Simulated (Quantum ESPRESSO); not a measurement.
# B K-edge XANES of YB2 (P6/mmm), part 3 of 3

Aim: the near-edge shape at the B K edge of YB2 (P6/mmm), and what the core hole does to it.

Quantum ESPRESSO 7.5; X-ray absorption near-edge structure, plane-wave PAW LDA, one-electron final states by a Lanczos continued fraction.

So far. Step 8 (Spectrum with XCH, B atom 2): Main maxima below 24 eV (height): 6.7 eV (2.05), 8.4 eV (1.70), 9.4 eV (1.73), 10.6 eV (1.76) and 22.8 eV (0.88).  Step 8 (Spectrum with XCH, B atom 2): The total-energy difference is 189.96 eV. One term is added: -5.56 eV, since the hole is spin-paired here and a spin-polarised one costs that much less in the free atom (computed apart). The photon energy is then 184.40 eV.

### 9. Another broadening

The final state's lifetime shortens with energy, so measured features broaden above the edge; the saved Lanczos coefficients are redrawn with a width that grows.

Contents of xspectra_plot.in:

```
&input_xspectra
   calculation='xanes_dipole', edge='K'
   prefix='x', outdir='tmp', xiabs=2, xe0=12.0213
   xonly_plot=.true., x_save_file='xanes.sav'
   xniter=3000, xcheck_conv=20, xerror=0.005
   xcoordcrys=.false., xepsilon(1)=1, xepsilon(2)=0, xepsilon(3)=0
/
&plot
   xnepoint=413, xemin=-10, xemax=45, terminator=.true., cut_occ_states=.true.
   gamma_mode='variable', gamma_energy(1)=4, gamma_energy(2)=25, gamma_value(1)=0.3, gamma_value(2)=2.5
/
&pseudos
   filecore='../B.wfc'
/
&cut_occ
   cut_desmooth=0.1, cut_stepl=0.05, cut_stepu=0.05, cut_ierror=1e-5
/
6 6 4 0 0 0
```

Launch:

```console
> OMP_NUM_THREADS=1 xspectra.x -in xspectra_plot.in > xspectra_plot.out
```

What it wrote:

```text
     [... banner and references ...]
Reading input_file
     -------------------------------------------------------------------------

     calculation: xanes_dipole

     xonly_plot: TRUE
        => only the spectrum plot

     main plot parameters:
        cut_occ_states: TRUE
        gamma_mode:  variable
        -> first, constant up to point ( 4.00, 0.30) [eV]
        -> then, linear up to point (25.00, 2.50) [eV]
        -> finally, constant up to xemax
        xemin [eV]: -10.00
        xemax [eV]:  45.00
        xnepoint:  413
[...]
xemin [eV]: -10.00
        xemax [eV]:  45.00
        xnepoint:  413
        energy-dependent broadening parameter:
         -> first, constant up to point ( 4.00, 0.30) [eV]
         -> then, linear up to point (25.00, 2.50) [eV]
         -> finally, constant up to xemax
        Core level energy [eV]:  -188.0
         (from electron binding energy of neutral atoms in X-ray data booklet)

     Cross-section successfully written in xanes.dat

     -------------------------------------------------------------------------
                                END JOB XSpectra
     -------------------------------------------------------------------------
[key lines of the parts left out:]
Fermi level [eV]:  12.3078
```

Run time: 4.8 s. Hardware: 1 MPI rank of Arm Neoverse V1, shared host; peak memory 0.05 GiB.

With a Lorentzian half width 0.3 eV up to 4 eV, rising linearly to 2.5 eV at 25 eV, the maxima are 2.4 eV (0.93), 3.2 eV (0.94), 6.7 eV (1.90) and 23.1 eV (0.67).

### 10. Supercell with FCH, B atom 2

The holes are 5.7 Å apart. The excited electron is left out and a uniform background balances the charge.

Changed against the first core-hole run: core hole to FCH.

Contents of scf.in:

```
&control
   calculation='scf', prefix='x', pseudo_dir='../pp', outdir='tmp', tprnfor=.true.
/
&system
   ibrav=0, nat=18, ntyp=3, nbnd=63
   ecutwfc=57, ecutrho=350
   occupations='smearing', smearing='mv', degauss=0.015
   tot_charge=1
/
&electrons
   conv_thr=1.8e-07, electron_maxstep=120
   mixing_beta=0.5
/
ATOMIC_SPECIES
Y 1.0 Y.lda-spn-kjpaw.UPF
B0 1.0 B.lda-n-kjpaw-1sch.UPF
B 1.0 B.lda-n-kjpaw.UPF
CELL_PARAMETERS angstrom
  -4.95630000 2.86152114 0.00000000
  -4.95630000 -2.86152114 0.00000000
  0.00000000 0.00000000 7.69300000
ATOMIC_POSITIONS crystal
Y    0.00000000 0.00000000 0.00000000
Y    0.33333333 0.33333333 0.00000000
Y    0.00000000 0.00000000 0.50000000
Y    0.66666667 0.66666667 0.00000000
Y    0.33333333 0.33333333 0.50000000
Y    0.66666667 0.66666667 0.50000000
B0   0.00000000 0.66666667 0.25000000
B    0.33333333 0.00000000 0.25000000
B    0.00000000 0.66666667 0.75000000
B    0.66666667 0.33333333 0.25000000
B    0.33333333 0.00000000 0.75000000
B    0.66666667 0.33333333 0.75000000
B    0.33333333 0.66666667 0.25000000
B    0.66666667 0.00000000 0.25000000
B    0.33333333 0.66666667 0.75000000
B    0.00000000 0.33333333 0.25000000
B    0.66666667 0.00000000 0.75000000
B    0.00000000 0.33333333 0.75000000
K_POINTS automatic
5 5 4 0 0 0
```

Launch:

```console
> OMP_NUM_THREADS=1 mpirun --oversubscribe --bind-to none -np 4 pw.x -nk 4 -in scf.in > scf.out
```

What it wrote:

```text
     [... banner and references ...]
[banner, memory and clock lines left out]
using ibrav=0 with symmetry is DISCOURAGED, use correct ibrav instead

     G-vector sticks info

     bravais-lattice index     =            0
     lattice parameter (alat)  =      10.8150  a.u.
     unit-cell volume          =    1472.5731 (a.u.)^3
     number of atoms/cell      =           18
     number of atomic types    =            3
     number of electrons       =       102.00
     number of Kohn-Sham states=           63
     kinetic-energy cutoff     =      57.0000  Ry
     charge density cutoff     =     350.0000  Ry
     scf convergence threshold =      1.8E-07
     mixing beta               =       0.5000
     number of iterations used =            8  plain     mixing
     Exchange-correlation= SLA  PZ   NOGX NOGC
                           (   1   1   0   0   0   0   0)

     celldm(1)=  10.814983  celldm(2)=   0.000000  celldm(3)=   0.000000
     celldm(4)=   0.000000  celldm(5)=   0.000000  celldm(6)=   0.000000

     crystal axes: (cart. coord. in units of alat)
               a(1) = (  -0.866025   0.500000   0.000000 )
               a(2) = (  -0.866025  -0.500000   0.000000 )
               a(3) = (   0.000000   0.000000   1.344215 )

     reciprocal axes: (cart. coord. in units 2 pi/alat)
               b(1) = ( -0.577350  1.000000  0.000000 )
               b(2) = ( -0.577350 -1.000000  0.000000 )
               b(3) = (  0.000000  0.000000  0.743929 )

     ../pp/Y.lda-spn-kjpaw.UPF
     Pseudo is Projector augmented-wave + core cor, Zval = 11.0
     Shape of augmentation charge: PSQ
     Using radial grid of 1223 points,  6 beta functions with:
[...]
End of self-consistent calculation

          k = 0.0000 0.0000 0.0000 ( 10673 PWs)   bands (ev):

   -29.0803 -29.0667 -28.9330 -28.9330 -28.9213 -28.9213  -9.6056  -9.4880
    -9.4794  -9.4794  -9.4705  -9.4361  -9.4282  -9.4282  -9.4201  -9.2632
    -9.2595  -9.2595  -9.0257  -9.0257  -8.7321  -8.7321  -8.7125  -8.7125
     1.0227   2.8098   4.2198   4.8852   4.8852   5.1316   5.7612   5.8667
     5.8667   5.9659   6.8129   6.8876   6.8876   8.5174   8.5174   9.8389
    10.8285  10.8533  10.8533  11.0032  11.0032  11.0933  11.2156  11.2245
    11.2269  11.2269  11.3048  12.0692  12.0692  14.4445  14.4445  14.8564
    14.8564  15.0337  15.0337  15.0373  15.1243  15.1437  16.7186

     [... bands of 14 further k-points ...]

     the Fermi energy is    11.9012 ev

!    total energy              =   -1785.13352389 Ry
     total all-electron energy =    -41157.629301 Ry
     estimated scf accuracy    <       0.00000001 Ry
     smearing contrib. (-TS)   =      -0.00040254 Ry
     internal energy E=F+TS    =   -1785.13312135 Ry

     The total energy is F=E-TS. E is the sum of the following terms:
     one-electron contribution =      -8.26970214 Ry
     hartree contribution      =      62.37353731 Ry
     xc contribution           =    -142.33066331 Ry
     ewald contribution        =    -482.53611679 Ry
     one-center paw contrib.   =   -1214.37017642 Ry

     convergence has been achieved in  11 iterations

     Forces acting on atoms (cartesian axes, Ry/au):

     atom    1 type  1   force =     0.01154750    0.00666695   -0.00306673
     atom    2 type  1   force =    -0.00000000   -0.01333391   -0.00306673
     atom    3 type  1   force =     0.01154750    0.00666695    0.00306673
[...]
atom   17 type  3   force =     0.00000000    0.00113044    0.00000000
     atom   18 type  3   force =    -0.00097899   -0.00056522    0.00000000

     Total force =     0.053255     Total SCF correction =     0.000169

     XML data file, charge density, pseudopotentials, collected wavefunctions
```

Elapsed: 97 s, on 4 MPI ranks; peak memory 0.39 GiB.

Energy with the hole: -559978.074 eV, cores included.

### 11. Spectrum with FCH, B atom 2

Changed against the first core-hole run: core hole to FCH.

Contents of xspectra.in:

```
&input_xspectra
   calculation='xanes_dipole', edge='K'
   prefix='x', outdir='tmp', xiabs=2, xe0=11.9012
   xonly_plot=.false., x_save_file='xanes.sav'
   xniter=3000, xcheck_conv=20, xerror=0.005
   xcoordcrys=.false., xepsilon(1)=1, xepsilon(2)=0, xepsilon(3)=0
/
&plot
   xnepoint=413, xemin=-10, xemax=45, terminator=.true., cut_occ_states=.true.
   xgamma=0.4
/
&pseudos
   filecore='../B.wfc'
/
&cut_occ
   cut_desmooth=0.1, cut_stepl=0.05, cut_stepu=0.05, cut_ierror=1e-5
/
6 6 4 0 0 0
```

Launch:

```console
> OMP_NUM_THREADS=1 mpirun --oversubscribe --bind-to none -np 4 xspectra.x -nk 4 -in xspectra.in > xspectra.out
```

What it wrote:

```text
     [... banner and references ...]
Reading input_file

     calculation: xanes_dipole

     xepsilon  [cartesian coordinates]:   1.000000   0.000000   0.000000

     xonly_plot: FALSE
        => complete calculation: Lanczos + spectrum plot

     filecore (core-wavefunction file): ../B.wfc

     main plot parameters:
        cut_occ_states: TRUE
        gamma_mode:  constant
        -> using xgamma [eV]:  0.40
        xemin [eV]: -10.00
        xemax [eV]:  45.00
        xnepoint:  413
        xe0 [eV]:  11.901200 (energy zero read in input file)

[...]
Results of STEP 1 successfully written in x_save_file
     x_save_file name:
     ->  xanes.sav
     x_save_file version:  2

     ... End STEP 1 ...

     ... Begin STEP 2 ...

     The spectrum is calculated using the following parameters:
        xe0 [eV]:   11.9012
        the occupied states are elimintate from the spectrum
        xemin [eV]: -10.00
        xemax [eV]:  45.00
        xnepoint:  413
        constant broadening parameter [eV]:    0.400
        Core level energy [eV]:  -188.0
         (from electron binding energy of neutral atoms in X-ray data booklet)

     Cross-section successfully written in xanes.dat

     ... End STEP 2 ...

                                END JOB XSpectra
```

Elapsed: 11 min, on 4 MPI ranks; peak memory 0.23 GiB; 43 min of CPU time.

| E (eV) | first run | this run |
| --- | --- | --- |
| -2.0 | 0.04 | 0.04 |
| -1.0 | 0.06 | 0.06 |
| 0.0 | 0.19 | 0.20 |
| 1.0 | 0.30 | 0.29 |
| 2.0 | 0.66 | 0.53 |
| 3.0 | 0.91 | 0.89 |
| 4.0 | 1.01 | 0.96 |
| 5.0 | 1.40 | 1.31 |
| 6.0 | 1.80 | 1.74 |
| 7.0 | 1.97 | 2.02 |
| 8.0 | 1.64 | 1.65 |
| 9.0 | 1.66 | 1.64 |
| 10.0 | 1.56 | 1.57 |
| 11.0 | 1.41 | 1.59 |
| 12.0 | 1.02 | 1.02 |
| 13.0 | 0.92 | 0.94 |
| 14.0 | 0.75 | 0.80 |
| 15.0 | 0.65 | 0.66 |
| 16.0 | 0.64 | 0.66 |
| 17.0 | 0.43 | 0.46 |
| 18.0 | 0.40 | 0.40 |
| 19.0 | 0.44 | 0.44 |
| 20.0 | 0.42 | 0.41 |
| 21.0 | 0.52 | 0.50 |
| 22.0 | 0.79 | 0.74 |
| 23.0 | 0.87 | 0.87 |
| 24.0 | 0.84 | 0.81 |
| 25.0 | 0.73 | 0.78 |
| 26.0 | 0.47 | 0.51 |
| 27.0 | 0.38 | 0.37 |
| 28.0 | 0.47 | 0.46 |
| 29.0 | 0.62 | 0.60 |
| 30.0 | 0.50 | 0.51 |
| 31.0 | 0.56 | 0.55 |
| 32.0 | 0.49 | 0.48 |

Against the first run the r.m.s. difference is 4 %. The highest intensity below 16 eV goes from 6.7 eV (2.05) to 6.8 eV (2.04).

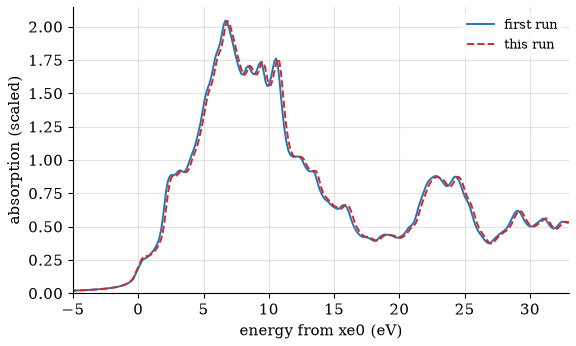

The effect of the change (core hole to FCH).

The photon energy of the zero moves by -0.06 eV.

### 12. Reference energy of the supercell

The cell and mesh change for the next run, so it gets a reference energy of its own.

Contents of scf.in:

```
&control
   calculation='scf', prefix='x', pseudo_dir='../pp', outdir='tmp', tprnfor=.true.
/
&system
   ibrav=0, nat=6, ntyp=2, nbnd=21
   ecutwfc=57, ecutrho=350
   occupations='smearing', smearing='mv', degauss=0.015
/
&electrons
   conv_thr=6.0e-08, electron_maxstep=120
   mixing_beta=0.5
/
ATOMIC_SPECIES
Y 1.0 Y.lda-spn-kjpaw.UPF
B 1.0 B.lda-n-kjpaw.UPF
CELL_PARAMETERS angstrom
  3.30420000 0.00000000 0.00000000
  -1.65210000 2.86152114 0.00000000
  0.00000000 0.00000000 7.69300000
ATOMIC_POSITIONS crystal
Y    0.00000000 0.00000000 0.00000000
Y    0.00000000 0.00000000 0.50000000
B    0.66666667 0.33333333 0.25000000
B    0.66666667 0.33333333 0.75000000
B    0.33333333 0.66666667 0.25000000
B    0.33333333 0.66666667 0.75000000
K_POINTS automatic
9 9 4 0 0 0
```

Launch:

```console
> OMP_NUM_THREADS=1 mpirun --oversubscribe --bind-to none -np 4 pw.x -nk 4 -in scf.in > scf.out
```

What it wrote:

```text
     [... banner and references ...]
[banner, memory and clock lines left out]
Found identity + (  0.0000  0.0000 -0.5000) symmetry
     This is a supercell, fractional translations are disabled
     using ibrav=0 with symmetry is DISCOURAGED, use correct ibrav instead

     G-vector sticks info

     bravais-lattice index     =            0
     lattice parameter (alat)  =       6.2440  a.u.
     unit-cell volume          =     490.8577 (a.u.)^3
[...]
atom    3 type  2   force =    -0.00000000   -0.00000000    0.00001698
     atom    4 type  2   force =    -0.00000000   -0.00000000   -0.00001698
     atom    5 type  2   force =     0.00000000   -0.00000000    0.00001698
     atom    6 type  2   force =     0.00000000    0.00000000   -0.00001698

     Total force =     0.000034     Total SCF correction =     0.000197
     SCF correction compared to forces is large: reduce conv_thr to get better values

     XML data file, charge density, pseudopotentials, collected wavefunctions
[key lines of the parts left out:]
!    total energy              =    -593.96714395 Ry
the Fermi energy is    11.8451 ev
convergence has been achieved in   8 iterations
```

Wall time 13 s (4 MPI ranks); peak memory 0.13 GiB; 50 s of CPU time.

### 13. Supercell with XCH, B atom 2

A smaller cell brings the holes closer; here they are 3.3 Å apart.

Changed against the first core-hole run: supercell atoms from 18 to 6.

Edit scf.in of step 12 so:

```diff
@@ -4,3 +4,3 @@
 &system
-   ibrav=0, nat=6, ntyp=2, nbnd=21
+   ibrav=0, nat=6, ntyp=3, nbnd=22
    ecutwfc=57, ecutrho=350
@@ -14,2 +14,3 @@
 Y 1.0 Y.lda-spn-kjpaw.UPF
+B0 1.0 B.lda-n-kjpaw-1sch.UPF
 B 1.0 B.lda-n-kjpaw.UPF
@@ -22,3 +23,3 @@
 Y    0.00000000 0.00000000 0.50000000
-B    0.66666667 0.33333333 0.25000000
+B0   0.66666667 0.33333333 0.25000000
 B    0.66666667 0.33333333 0.75000000
```

What it wrote:

```text
     [... banner and references ...]
[banner, memory and clock lines left out]
using ibrav=0 with symmetry is DISCOURAGED, use correct ibrav instead

     G-vector sticks info

     bravais-lattice index     =            0
     lattice parameter (alat)  =       6.2440  a.u.
     unit-cell volume          =     490.8577 (a.u.)^3
     number of atoms/cell      =            6
     number of atomic types    =            3
[...]
atom    2 type  1   force =     0.00000000    0.00000000    0.00445419
     atom    3 type  2   force =     0.00000000    0.00000000    0.00000000
     atom    4 type  3   force =     0.00000000    0.00000000    0.00000000
     atom    5 type  3   force =     0.00000000    0.00000000    0.00000000
     atom    6 type  3   force =     0.00000000    0.00000000    0.00000000

     Total force =     0.006299     Total SCF correction =     0.000188

     XML data file, charge density, pseudopotentials, collected wavefunctions
[key lines of the parts left out:]
!    total energy              =    -596.29740874 Ry
the Fermi energy is    12.3617 ev
convergence has been achieved in  25 iterations
```

Elapsed: 36 s, on 4 MPI ranks; peak memory 0.14 GiB.

### 14. Spectrum with XCH, B atom 2

Changed against the first core-hole run: supercell atoms from 18 to 6.

Edit xspectra.in of step 11 so:

```diff
@@ -2,3 +2,3 @@
    calculation='xanes_dipole', edge='K'
-   prefix='x', outdir='tmp', xiabs=2, xe0=11.9012
+   prefix='x', outdir='tmp', xiabs=2, xe0=12.3617
    xonly_plot=.false., x_save_file='xanes.sav'
@@ -17,2 +17,2 @@
 /
-6 6 4 0 0 0
+10 10 4 0 0 0
```

Launch:

```console
> OMP_NUM_THREADS=1 mpirun --oversubscribe --bind-to none -np 4 xspectra.x -nk 4 -in xspectra.in > xspectra.out
```

What it wrote:

```text
     [... banner and references ...]
Reading input_file

     calculation: xanes_dipole

     xepsilon  [cartesian coordinates]:   1.000000   0.000000   0.000000

     xonly_plot: FALSE
        => complete calculation: Lanczos + spectrum plot

     filecore (core-wavefunction file): ../B.wfc

     main plot parameters:
        cut_occ_states: TRUE
        gamma_mode:  constant
        -> using xgamma [eV]:  0.40
        xemin [eV]: -10.00
        xemax [eV]:  45.00
        xnepoint:  413
        xe0 [eV]:  12.361700 (energy zero read in input file)

[...]
Results of STEP 1 successfully written in x_save_file
     x_save_file name:
     ->  xanes.sav
     x_save_file version:  2

     ... End STEP 1 ...

     ... Begin STEP 2 ...

     The spectrum is calculated using the following parameters:
        xe0 [eV]:   12.3617
        the occupied states are elimintate from the spectrum
        xemin [eV]: -10.00
        xemax [eV]:  45.00
        xnepoint:  413
        constant broadening parameter [eV]:    0.400
        Core level energy [eV]:  -188.0
         (from electron binding energy of neutral atoms in X-ray data booklet)

     Cross-section successfully written in xanes.dat

     ... End STEP 2 ...

                                END JOB XSpectra
```

Elapsed: 3.2 min, on 4 MPI ranks; peak memory 0.1 GiB.

These settings depart from the first run's and aren't meant as converged.

The scaled spectrum changes by 20 % r.m.s. Another feature, at 10.3 eV (2.16), becomes the highest below 16 eV; the one at 6.7 eV (2.05) is now at 6.6 eV (2.01).

| E (eV) | first run | this run |
| --- | --- | --- |
| -2.0 | 0.04 | 0.05 |
| -0.5 | 0.09 | 0.12 |
| 1.0 | 0.30 | 0.44 |
| 2.5 | 0.88 | 1.08 |
| 4.0 | 1.01 | 1.15 |
| 5.5 | 1.59 | 1.60 |
| 7.0 | 1.97 | 1.90 |
| 8.5 | 1.69 | 1.74 |
| 10.0 | 1.56 | 2.13 |
| 11.5 | 1.07 | 0.90 |
| 13.0 | 0.92 | 0.44 |
| 14.5 | 0.69 | 0.54 |
| 16.0 | 0.64 | 0.40 |
| 17.5 | 0.42 | 0.41 |
| 19.0 | 0.44 | 0.43 |
| 20.5 | 0.46 | 0.53 |
| 22.0 | 0.79 | 1.08 |
| 23.5 | 0.81 | 0.91 |
| 25.0 | 0.73 | 0.54 |
| 26.5 | 0.40 | 0.36 |
| 28.0 | 0.47 | 0.51 |
| 29.5 | 0.56 | 0.45 |
| 31.0 | 0.56 | 0.54 |

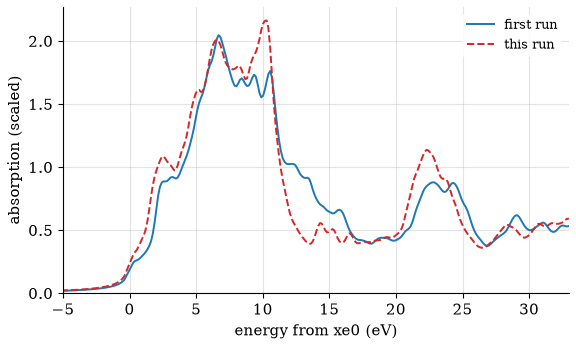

This run beside the first core-hole run.

### 15. What the core hole does

Both curves are counted from their own zero, so only the shift of weight within the empty states shows.

| E (eV) | no hole | XCH |
| --- | --- | --- |
| -2.0 | 0.03 | 0.04 |
| -1.0 | 0.05 | 0.06 |
| 0.0 | 0.18 | 0.19 |
| 1.0 | 0.22 | 0.30 |
| 2.0 | 0.28 | 0.66 |
| 3.0 | 0.52 | 0.91 |
| 4.0 | 0.54 | 1.01 |
| 5.0 | 0.62 | 1.40 |
| 6.0 | 0.76 | 1.80 |
| 7.0 | 1.03 | 1.97 |
| 8.0 | 1.35 | 1.64 |
| 9.0 | 1.51 | 1.66 |
| 10.0 | 1.29 | 1.56 |
| 11.0 | 1.78 | 1.41 |
| 12.0 | 1.77 | 1.02 |
| 13.0 | 1.51 | 0.92 |
| 14.0 | 1.52 | 0.75 |
| 15.0 | 1.35 | 0.65 |
| 16.0 | 1.34 | 0.64 |
| 17.0 | 0.93 | 0.43 |
| 18.0 | 0.65 | 0.40 |
| 19.0 | 0.59 | 0.44 |
| 20.0 | 0.54 | 0.42 |
| 21.0 | 0.51 | 0.52 |
| 22.0 | 0.66 | 0.79 |
| 23.0 | 0.94 | 0.87 |
| 24.0 | 0.92 | 0.84 |
| 25.0 | 1.22 | 0.73 |
| 26.0 | 0.90 | 0.47 |
| 27.0 | 0.61 | 0.38 |
| 28.0 | 0.59 | 0.47 |
| 29.0 | 0.76 | 0.62 |
| 30.0 | 0.81 | 0.50 |
| 31.0 | 0.60 | 0.56 |
| 32.0 | 0.65 | 0.49 |

With each curve scaled to its own mean, the area from −2 to 6 eV with the hole is 5.4 against 2.8, and the centre of weight from −1 to 20 eV moves by -2.2 eV: the hole pulls the absorber's empty states down.

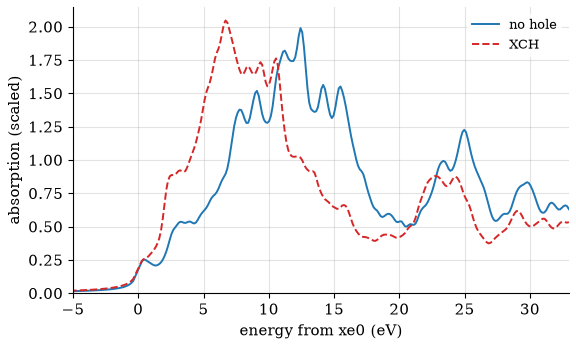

The B K edge with and without the core hole, each from its own zero; the highest intensity below 16 eV lies at 6.7 eV with the hole.

### 16. Outcome

| Item | Value |
| --- | --- |
| absorber and edge | B K, atom 2 of the ground-state input (counted from 1) |
| surroundings | 3 B at 1.91 Å (trigonal planar, site symmetry -6m2) |
| highest intensity below 16 eV | 6.7 eV above the zero, height 2.05 |
| photon energy of the zero, with the added terms | 184.4 eV (raw 190.0 eV; LDA puts this hole about 2 eV below PBE, itself good to a few eV) |

**Reading.** The B K edge of atom 2, with 3 B at 1.91 Å (trigonal planar, site symmetry -6m2), has its highest intensity of the first 16 eV at 6.7 eV above the zero, near 191 eV in photon energy (LDA puts this hole about 2 eV below PBE, itself good to a few eV), 2.0 times the mean level of the first 20 eV (Lorentzian half width 0.4 eV). With each curve scaled to its own mean, the area from −2 to 6 eV with the hole is 5.4 against 2.8, and the centre of weight from −1 to 20 eV moves by -2.2 eV: the hole pulls the absorber's empty states down. Changing the core hole to FCH alters the shape by 4 % r.m.s., so the result is insensitive to this choice. A cell with holes 3.3 Å apart changes the curve by 20 % r.m.s. (18 % after the best shift). At the B K edge of atom 2 polarisation matters most near 9.4 eV, where the curves differ by 1.5 on this scale. The holes are only 5.7 Å apart, so the shape is probably not converged with cell size; no larger cell was run here. The structure is a published determination, not relaxed.

[Banner, clock and machine lines of the logs are left out without a mark of their own.]

[Logs are printed without paths, hosts, clocks, repeated set-up lines and the standing remarks that a program may print on its own settings, such as how far it seeks lower states.]

[Hosts, paths, dates, database ids (printed as entryN), source tags and the programs' standing remarks are cut or masked in the printed files.]

[Lists of maxima count a maximum above −3 eV only where it reaches 4 % of the highest in the window and stands out from its surroundings by 2 % of it (1.5 % where it reaches 55 %); shoulders and weaker maxima are passed over, and of the rest the first, up to two pre-edge ones and the few strongest are named.]
